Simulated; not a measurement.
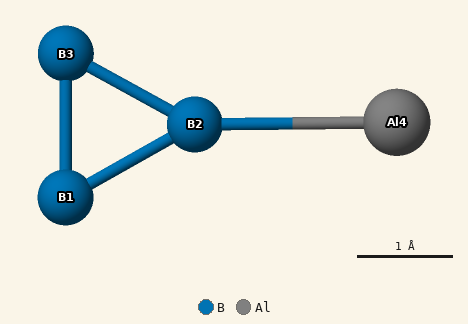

Figure 1. The structure (ball-and-stick view, seen on its broad side; atoms are numbered from 1 in the order of the input). Sticks mark near contacts. Bond lengths as drawn: Al–B 2.14 Å and B–B 1.52 to 1.57 Å.

# Run report: AlB$_{3}$ (charge +1), single-point calculation

System: AlB$_{3}$, charge +1, multiplicity 2.
Method: UKS r2SCAN/ANO-RCC-VTZP.

Some settings of this run were made unusual or wrong on purpose. The geometry comes from this level: PBE0-D4/def2-TZVP. Figures and captions count atoms from 1; the log counts them from 0 in places.

### Log
```
Functional definition: r2SCAN
  name "r2SCAN"
  cite "Furness, Kaplan, Ning, Perdew & Sun, J. Phys. Chem. Lett. 11, 8208 (2020) doi:10.1021/acs.jpclett.0c02405"
  cite "Furness, Kaplan, Ning, Perdew & Sun, J. Phys. Chem. Lett. 11, 9248 (2020) doi:10.1021/acs.jpclett.0c03077"
  parent r2scan
  parameter k0 = 0.174
  parameter k1 = 0.065
  parameter a1 = 4.9479
  exchange = r2scan_x(k0 = k0, k1 = k1, a1 = a1)
  correlation = r2scan_c
these checks for a lower state are left out or cut short: starts
1147 factors; their error is unknown
mean field evaluation 1: about -8596.2106 eV, gradient 5.4e1 eV
mean field evaluation 2: about -8400.3828 eV, gradient 1.3e2 eV
mean field evaluation 4: about -8552.9013 eV, gradient 7.5e1 eV
mean field evaluation 8: about -8622.5019 eV, gradient 2.1e0 eV
mean field evaluation 16: about -8636.1715 eV, gradient 1.4e0 eV
mean field evaluation 32: about -8717.8812 eV, gradient 1.5e1 eV
a density is far from that of the atoms, so the factors are made again for it
1266 factors; integrals over basis functions are off by at most 7.8e-6 eV
mean field evaluation 64: about -8703.2740 eV, gradient 1.9e1 eV
mean field -8718.80619527 eV, -320.4102178570 hartree, gradient 2.5e-5 eV, S^2 3.722718; 0 other end points of the search recorded, 0 dependent functions left out
the calculation of the forces begins
reference -8718.80624211 eV, -320.4102195785 hartree; 14, 13 occupied and 110, 111 virtual orbitals, 1266 factors
Total energy: -8718.80624211 eV, -320.4102195785 hartree
Relativity: scalar
Atom 0 at     0.353779    -0.174146     1.382062 Å, force     2.736707    98.204330   -74.569305 eV/Å
Atom 1 at    -0.052267    -0.061994    -0.125238 Å, force    -1.011994    -1.849484    -2.542105 eV/Å
Atom 2 at     0.483059     1.168377     0.680541 Å, force   -19.195958  -117.988681    34.509098 eV/Å
Atom 3 at    -0.784571    -0.932247    -1.937366 Å, force    17.471245    21.633835    42.602312 eV/Å
Dipole moment:     0.036135    -0.345794     0.363450 e Å
Checks for a lower state left out: starts
```

This output came from the following input.

### Input
```yaml
crystal:
  periodic: [false, false, false]
  atoms:
    - {symbol: B, position_ang: [0.353779, -0.174146, 1.382062]}
    - {symbol: B, position_ang: [-0.052267, -0.061994, -0.125238]}
    - {symbol: B, position_ang: [0.483059, 1.168377, 0.680541]}
    - {symbol: Al, position_ang: [-0.784571, -0.932247, -1.937366]}
basis:
  gaussian: {orbitals: ANO-RCC-VTZP, final_grid: {core_spheres: 1, valence_spheres: 1, degree: 1}}
total_charge: 1
magnetization: {spin_polarized: true, initial_magnetization: 1}
hamiltonian: {xc: {name: r2SCAN}}
scf: {omitted_lower_state_checks: [starts]}
output: {forces: true}
```

Run as:
```bash
dft run in.yaml --threads 4 --pin off --events-out ev --progress --plain --max-ram 3916MiB
```

### What the run reported

```csv
quantity,value
outcome,converged
total energy,−8718.8062 eV
⟨S²⟩,3.723
SCF solution under orbital rotations,stable
largest force (length of the vector),124.421 eV/Å
hardware,"4 threads of Arm Neoverse V1, 95 GiB of memory available, shared host"
wall time,17 s (CPU time 60 s)
peak memory,0.29 GiB
```

The input was spoiled on purpose: grid. The run converged all the same; its numbers are those of the faulty input and shouldn't be used. ⟨S²⟩ is 3.72 against 0.75 for a pure state: the solution is spin-contaminated.
